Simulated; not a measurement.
# Run report: SiO2, single-point calculation

- system: SiO2 (Ima2, 12 atoms in the cell)
- method: DFT r2SCAN, scalar-relativistic, plane waves, PAW, no spin polarisation

The structure derives from a Materials Project entry. It belongs to a series of runs on one base structure; here: band edges sought over the zone. Figures and captions count atoms from 1; the log counts them from 0 in places.

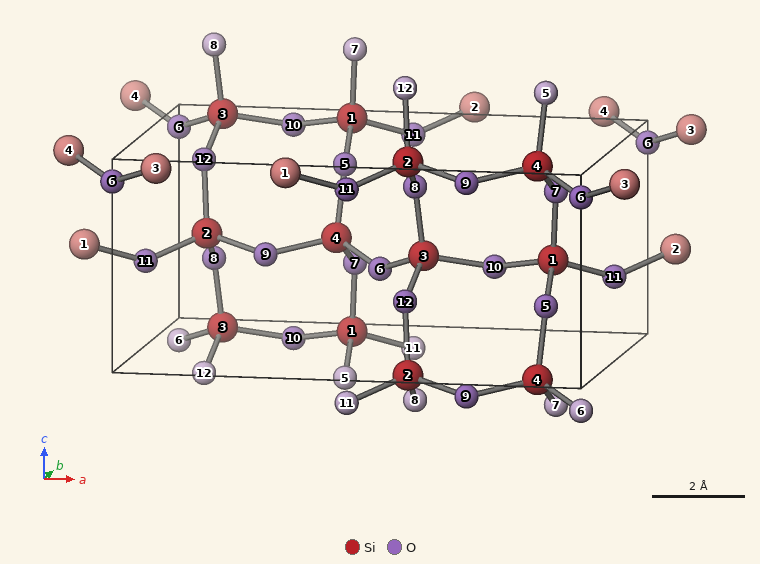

Fig. 1: The structure (ball-and-stick view of the cell 2 times as large as that of the calculation, set on its symmetry axes, seen slightly off an axis; neighbours outside the cell are drawn fainter; atoms are numbered from 1 in the order of the input). An atom can appear more than once, as a periodic image. Near neighbours in the periodic cell (some may lie outside the picture): Si has 4 O at 1.59 to 1.62 Å; O has 2 Si at 1.59 to 1.62 Å.

Results in brief

```csv
quantity,value
outcome,converged
space group (tolerance 0.01 Å),Ima2 (46)
electrons treated,64
free energy,−7119.7423 eV
Fermi energy,3.655 eV
gap on the k-point mesh,6.71 eV
gap on the band path,6.71 eV
pressure,4.03 GPa
largest force (length of the vector),0.001 eV/Å
hardware,"2 threads of Intel Xeon @ 2.50GHz (Skylake/Cascade Lake), 32 GiB of memory available, shared host"
wall time,82 s (CPU time 2.7 min)
peak memory,1.1 GiB
```

The input
```yaml
crystal:
  lattice:
    - [-5.2147725353, 3.652566416, 2.3603414196]
    - [5.2147725353, -3.652566416, 2.3603414196]
    - [5.2147725353, 3.652566416, -2.3603414196]
  atoms:
    - { symbol: Si, position: [0.8685990834, 0.6126763036, 0.4797727715] }
    - { symbol: Si, position: [0.1329035321, 0.3888263118, 0.5202272285] }
    - { symbol: Si, position: [0.8685990834, 0.8888263118, 0.7559227797] }
    - { symbol: Si, position: [0.1329035321, 0.1126763036, 0.2440772203] }
    - { symbol: O, position: [0.8419321995, 0.7666746828, 0.2747064315] }
    - { symbol: O, position: [0.1042271261, 0.1042271261, 0.0] }
    - { symbol: O, position: [0.4919682513, 0.2666746828, 0.4247424832] }
    - { symbol: O, position: [0.4919682513, 0.567225768, 0.7252935685] }
    - { symbol: O, position: [0.105688731, 0.3157887875, 0.2898999434] }
    - { symbol: O, position: [1.0258888441, 0.8157887875, 0.7101000566] }
    - { symbol: O, position: [0.1042271261, 0.6042271261, 0.5] }
    - { symbol: O, position: [0.8419321995, 0.067225768, 0.5752575168] }
basis:
  ecutwfc: 500
kpoints:
  mp_grid: { grid: [6, 6, 6] }
  band_path: { path: [VBM, CBM], npoints: 2 }
hamiltonian:
  xc: r2scan
scf:
  occupations: { method: gaussian, width: 0.02 }
output:
  forces: true
  stress: true
  eigenvalues: true
checkpoint:
  read: start.run
  write: ck
  compress: false
  write_wavefunctions: false
  write_every: 100000
```

Launch command:
```bash
dft run input.yaml --threads 2 --pin off --max-ram 5120MiB --backend cpu --events-out ev --progress --plain --runs-dir out
```

Log
```
Engine: dft, x86_64-unknown-linux-gnu
Pseudopotentials: kind: paw
Pseudopotential: Si, paw, valence charge 4, recommended cutoff 500 eV (meta_gga), Si.paw
Pseudopotential: O, paw, valence charge 6, recommended cutoff 500 eV (meta_gga), O.paw
Functional definition: r2SCAN
  parameter k0 = 0.174
  parameter k1 = 0.065
  parameter a1 = 4.9479
  exchange = r2scan_x(k0 = k0, k1 = k1, a1 = a1)
  correlation = r2scan_c
Crystal: 12 atoms, lattice volume = 179.833 Å³
Basis set: ecut = 500 eV, 4579 PW (Γ), exchange–correlation on 200×200×200 points (64 copies of the dense FFT grid, shifted against one another)
Bands: 44, of which v1, the nominal top of the filled ones, is band 32 counted from 1 (31 counted from 0)
Symmetry: 4 space group operations
Space group: Ima2 (ITA 46), of the structure as read, at distance tolerance 5.6e-5 Å
k-points: 46 of 216 (time reversal used)
Non-local potential: Si, projectors of the file, l = 0: 2, l = 1: 2, l = 2: 2
Non-local potential: O, projectors of the file, l = 0: 2, l = 1: 2, l = 2: 1
PAW form: soft (Blöchl's): semilocal exchange-correlation on the pseudo side does not see the compensation charge
PAW frozen core: Si, regenerated for the run's functional (the file was generated under x = pbe(κ = 0.804, μ = 0.2195149727645171), c = pbe(β = 0.06672455060314922))
PAW frozen core: O, regenerated for the run's functional (the file was generated under x = pbe(κ = 0.804, μ = 0.2195149727645171), c = pbe(β = 0.06672455060314922))
PAW one-centre angular grid: Si, 302 points (default); XC on 160 Gauss nodes
PAW one-centre angular grid: O, 302 points (default); XC on 160 Gauss nodes
Initial density: read from a saved state, or passed on in memory by an earlier SCF of this step, an earlier step, the calling program or the single point that the run made first
Stability of the state it starts from, as read at its close in the unpolarized treatment: not read negative (Ritz values of 1 − χ₀K, real part plus size of imaginary part, from 0.98 to 1.0, by its mixing steps under the symmetry group of the SCF that read it)
Initial wavefunctions: pseudopotential atomic-orbital guess
Functional: x = r2scan, c = r2scan; τ floored in thin density (d = 2e-4 eV/Å³)
iter 1 solved again at ethr=3.78e-7 eV; its pass at ethr=3.10e-3 eV (dr2=2.42e-4 eV) is discarded
SCF iter   1: F=—  HF=-7119.742358 eV  |F-HF|=—  |Δ(HF+E_count)|=         —  Δρ=2.22e-6  dr2=6.15e-9  dr2_τ=8.15e-10  ethr=3.78e-7  ⟨swp⟩=4.5  Hψ=16216  notcnv=0
eigensolver tolerance schedule: the retry pair's looser diagonalisation over-reported the residual by 39318.98 of it (diagonalisation noise at an unbounded share of the residual, at the tolerance the schedule requests for it); recorded, not acted on — ethr = c·dr2/N_el stays at c = 1.0e-1
preconditioner: auto → Resta (q_TF=auto, 2.297 Å⁻¹)  ε∞=2.5  [insulator: Δε(μ)=6.713 eV  Ē_g=17.962 eV  σ=0.020 eV  W_gap=1.00  n_scr=44 (ndim 8)  ℏωp=22.2 eV  f_vac=0.273  D(μ)=0.00/eV (n_scr^D=0)  ε∞_Penn≈2.5]
SCF iter   2: F=—  HF=-7119.742276 eV  |F-HF|=—  |Δ(HF+E_count)|=   8.25e-5  Δρ=1.89e-6  dr2=3.97e-9  dr2_τ=1.23e-9  ethr=9.60e-12  ⟨swp⟩=8.5  Hψ=9898  notcnv=0
SCF iter   3: F=-7119.742276 eV  HF=-7119.742276 eV  |F-HF|=2.75e-10  |Δ(HF+E_count)|=  8.71e-10  Δρ=8.86e-7  dr2=8.40e-10  dr2_τ=1.40e-10  ethr=6.20e-12  ⟨swp⟩=1.0  Hψ=5543  notcnv=0
SCF 1 converged in 3 iterations: F = -7119.742276 eV  dr2 = 8.40e-10
  greatest PAW one-centre occupation: 0.872 electrons in one spin orbital (limit 2), on the O atom at site 11 (counted from 0), in its partial waves of l = 0
NSCF: frozen V_eff on 46 k-points
NSCF: frozen V_eff on 46 k-points
NSCF: frozen V_eff on 46 k-points
NSCF: frozen V_eff on 46 k-points
NSCF: frozen V_eff on 4 k-points
NSCF: frozen V_eff on 9 k-points
NSCF: frozen V_eff on 9 k-points
NSCF: frozen V_eff on 9 k-points
NSCF: frozen V_eff on 4 k-points
NSCF: frozen V_eff on 3 k-points
SCF converged after 3 iterations
Free energy (F): -7119.742276 eV
Harris-Foulkes:  -7119.742276 eV  (|F-HF|=2.75e-10)
Internal energy: -7119.742276 eV  (E = F + TS)
E sigma→0 (E₀):  -7119.742276 eV
Fermi energy:    3.654941 eV
--- Per-component energies (eV) ---
  E_band       = -434.721640
  E_kinetic    = 1625.653669
  E_local      = -5289.824760  (includes V_loc(G=0)·N_el)
  E_nonlocal   = 473.729869
  E_hartree    = 2034.783648
  E_xc         = -802.744490
  E_vxc        = -1062.841604  (∫ρ·V_xc dr)
  E_paw        = -3367.469365  (= ΣΔE_a)
  E_vpaw       = -317.943813  (= ΣTr[D̂ρ^β])
  E_aug_tail   = 0.008287  (compensation charges beyond the density's cutoff)
  E_vtau       = 66.930792  (kinetic-family band-sum trace: ∫τ·v_τ [+ j·A + Jᵃ·Aᵃ] dr)
  E_ewald      = -1793.317875
  E_core_change = -0.561259  (= ΣΔE_core)
  E_smearing   = -0.000000  (= −TS)
  E_closure    = 0.000000  (closes the sum)
  Σ components = -7119.742276   (vs F -7119.742276, Δ=0.00e0)
--- Forces (eV/Å), atoms counted from 1 ---
  atom   1  Si    -0.00062655     0.00027331    -0.00052572
  atom   2  Si     0.00062655    -0.00027331    -0.00052572
  atom   3  Si     0.00062655     0.00027331    -0.00052572
  atom   4  Si    -0.00062655    -0.00027331    -0.00052572
  atom   5  O      0.00010682    -0.00022337     0.00015491
  atom   6  O     -0.00000000     0.00000000     0.00027797
  atom   7  O      0.00010682     0.00022337     0.00015491
  atom   8  O     -0.00010682     0.00022337     0.00015491
  atom   9  O      0.00000000    -0.00076741     0.00045637
  atom  10  O      0.00000000     0.00076741     0.00045637
  atom  11  O      0.00000000     0.00000000     0.00027797
  atom  12  O     -0.00010682    -0.00022337     0.00015491
  max |Σ_I F_I| component: 1.46e-5 eV/Å
--- Stress (GPa, compression-positive) ---
        4.035660       0.000000       0.000000
        0.000000       4.022034       0.000000
        0.000000       0.000000       4.024463
  P = ⅓ Tr σ = 4.0274 GPa (40.274 kbar)
--- Band table (eV; the first three rows and the last of 46) ---
  k-point 0: bands = ["-20.2414", "-19.1569", "-18.7771", "-18.5945", "-18.1739", "-17.9731", "-17.9561", "-17.9210", "-7.7341", "-7.3283", "-7.1024", "-5.4717", "-5.2706", "-4.9135", "-4.8617", "-4.2270", "-3.5027", "-2.5358", "-2.2381", "-2.0280", "-1.7457", "-1.6161", "-1.5940", "-1.4734", "-1.1962", "-1.0635", "-0.8560", "-0.8254", "-0.4114", "-0.3046", "-0.0605", "-0.0421", "7.0116", "10.5252", "10.9425", "10.9499", "11.0404", "11.2554", "11.4704", "11.5730", "11.7784", "12.4733", "12.6550", "12.7963"]
  k-point 1: bands = ["-20.2076", "-19.2736", "-18.7662", "-18.5360", "-18.1533", "-17.9811", "-17.9565", "-17.9137", "-7.8462", "-7.4912", "-6.7961", "-5.4934", "-5.2322", "-4.9125", "-4.8295", "-4.2811", "-3.4768", "-2.5640", "-2.2518", "-2.0471", "-1.7914", "-1.6852", "-1.5916", "-1.3980", "-1.2107", "-1.0497", "-0.8955", "-0.7992", "-0.3635", "-0.3345", "-0.0755", "-0.0140", "7.2124", "10.3058", "10.5118", "10.7624", "11.1665", "11.2970", "11.6115", "11.6481", "12.0292", "12.2241", "12.6660", "12.9872"]
  k-point 2: bands = ["-20.1217", "-19.4767", "-18.7599", "-18.4600", "-18.1027", "-17.9914", "-17.9615", "-17.9018", "-8.0599", "-7.5447", "-6.4569", "-5.5477", "-5.1497", "-4.9069", "-4.7407", "-4.4194", "-3.4060", "-2.6353", "-2.2724", "-2.0763", "-1.9142", "-1.8072", "-1.4838", "-1.3643", "-1.2463", "-1.0245", "-0.9527", "-0.7130", "-0.4191", "-0.2846", "-0.0902", "0.0319", "7.7545", "9.4434", "10.4398", "10.6262", "11.1296", "11.3365", "11.6396", "11.7191", "11.9672", "12.5266", "12.7261", "13.1252"]
  k-point 45: bands = ["-19.8003", "-19.7524", "-19.1863", "-18.0884", "-18.0528", "-18.0162", "-17.9676", "-17.8765", "-8.6675", "-6.9911", "-6.1765", "-5.4233", "-5.3941", "-4.9188", "-4.8421", "-4.1862", "-3.3072", "-2.9548", "-2.3349", "-2.1788", "-1.9238", "-1.7180", "-1.6763", "-1.4398", "-1.1709", "-1.0071", "-0.9072", "-0.7688", "-0.4162", "-0.3087", "0.0421", "0.0898", "8.9681", "9.0336", "9.9773", "10.1808", "10.4980", "10.9952", "11.7791", "12.0689", "12.3602", "12.7508", "13.2757", "13.3536"]
```

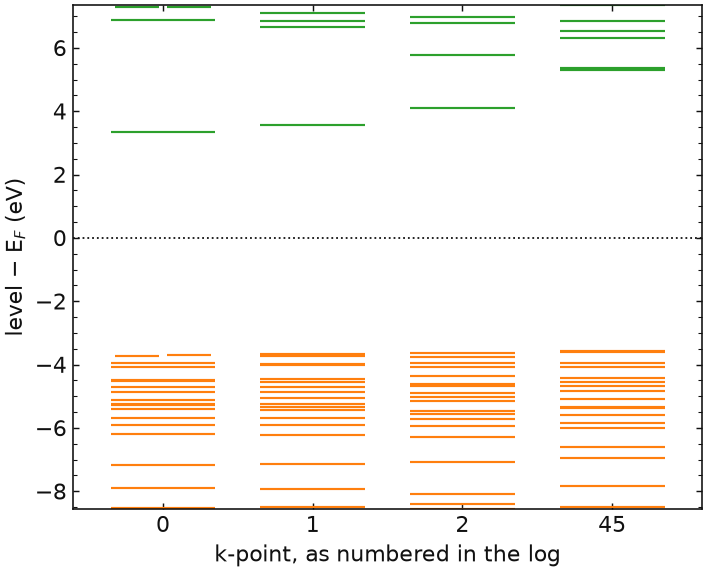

Fig. 2: Kohn–Sham levels near the Fermi level (dotted) at the few k-points that the log prints; levels within 0.02 eV of each other stand side by side. Among these points the highest filled and lowest empty levels are 6.92 eV apart; the gap on the full mesh, 6.71 eV, has an edge at a point that isn't printed.
